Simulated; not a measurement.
# Run report: C₅H₇ClFGaO₂ (charge −1), single-point calculation

The run: single-point calculation of C₅H₇ClFGaO₂, charge −1, multiplicity 2. Method and program: UKS SVWN5/cc-pVTZ-DK.

Some settings of this run were made unusual or wrong on purpose. The geometry comes from this level: PBE0-D4/def2-TZVP.

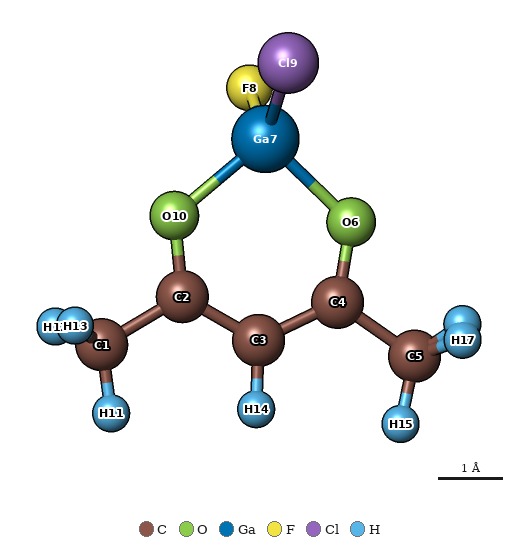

Fig. 1: The input geometry (ball-and-stick view, seen at a tilt; atoms are numbered from 1 in the order of the input). Sticks mark near contacts.

Input file:
```yaml
crystal:
  periodic: [false, false, false]
  atoms:
    - {symbol: C, position_ang: [1.647077, -1.717166, -1.196981]}
    - {symbol: C, position_ang: [0.969989, -0.698546, -0.345001]}
    - {symbol: C, position_ang: [-0.367529, -0.372931, -0.570237]}
    - {symbol: C, position_ang: [-1.103322, 0.557430, 0.163813]}
    - {symbol: C, position_ang: [-2.532809, 0.814769, -0.171352]}
    - {symbol: O, position_ang: [-0.652984, 1.244011, 1.141495]}
    - {symbol: Ga, position_ang: [1.115101, 1.117662, 1.791624]}
    - {symbol: F, position_ang: [1.060734, 0.384773, 3.379875]}
    - {symbol: Cl, position_ang: [2.168566, 2.955010, 1.550814]}
    - {symbol: O, position_ang: [1.708258, -0.186389, 0.562099]}
    - {symbol: H, position_ang: [0.987854, -2.126139, -1.959783]}
    - {symbol: H, position_ang: [2.016405, -2.523382, -0.558576]}
    - {symbol: H, position_ang: [2.519718, -1.260259, -1.669961]}
    - {symbol: H, position_ang: [-0.874696, -0.883970, -1.375246]}
    - {symbol: H, position_ang: [-2.877231, 0.216416, -1.012252]}
    - {symbol: H, position_ang: [-2.608268, 1.876308, -0.098001]}
    - {symbol: H, position_ang: [-2.658268, 1.876308, -0.398001]}
basis:
  gaussian: {orbitals: cc-pVTZ-DK, final_grid: {core_spheres: 5, valence_spheres: 4, degree: 11}}
total_charge: -1
magnetization: {spin_polarized: true, initial_magnetization: 1}
hamiltonian: {xc: {name: SVWN5}}
scf: {lower_state_search: off}
```

Run on 4 CPU threads, shared host.

Run as:
```bash
dft run in.yaml --threads 4 --pin off --events-out ev --progress --plain --max-ram 46080MiB --backend cuda --devices 0, --max-vram 37GiB
```

The program's output:
```
Functional definition: SVWN5
  name "SVWN5"
  cite "Dirac, Proc. Camb. Phil. Soc. 26, 376 (1930) doi:10.1017/S0305004100016108"
  cite "Slater, Phys. Rev. 81, 385 (1951) doi:10.1103/PhysRev.81.385"
  cite "Vosko, Wilk & Nusair, Can. J. Phys. 58, 1200 (1980) doi:10.1139/p80-159"
  exchange = slater_x
  correlation = vwn5_c
these checks for a lower state are left out or cut short: stability, starts, cluster_reference, orbital_swaps, neighbouring_geometries, increment
2373 factors; their error is unknown
mean field evaluation 1: about -77326.1882 eV, gradient 6.7e1 eV
mean field evaluation 2: about -77252.7099 eV, gradient 1.2e2 eV
mean field evaluation 4: about -77341.9750 eV, gradient 2.4e1 eV
mean field evaluation 8: about -77344.8134 eV, gradient 6.8e-1 eV
mean field evaluation 16: about -77344.6126 eV, gradient 4.0e-2 eV
mean field evaluation 32: about -77344.6126 eV, gradient 5.2e-6 eV
mean field -77344.61261666 eV, -2842.3620876010 hartree, gradient 6.5e-6 eV, S^2 0.753024; 0 other end points of the search recorded, 0 dependent functions left out
reference -77344.61267353 eV, -2842.3620896906 hartree; 56, 55 occupied and 359, 360 virtual orbitals, 2373 factors
Total energy: -77344.61267353 eV, -2842.3620896906 hartree
Relativity: scalar
Checks for a lower state left out: stability, starts, cluster_reference, orbital_swaps, neighbouring_geometries, increment
```

What the run reported:

| quantity | value |
| --- | --- |
| outcome | converged |
| total energy | −77344.6127 eV |
| ⟨S²⟩ | 0.753 |
| wall time | 3.7 s (CPU time 6.1 s) |
| peak memory | 0.98 GiB |

The input was spoiled on purpose: two atoms are placed far too close. The run converged all the same; its numbers are those of the faulty input and shouldn't be used.

Hardware: one NVIDIA H100 GPU, with 4 threads of AMD EPYC 7R13. The machine and GPU were shared, and the program was a development build.
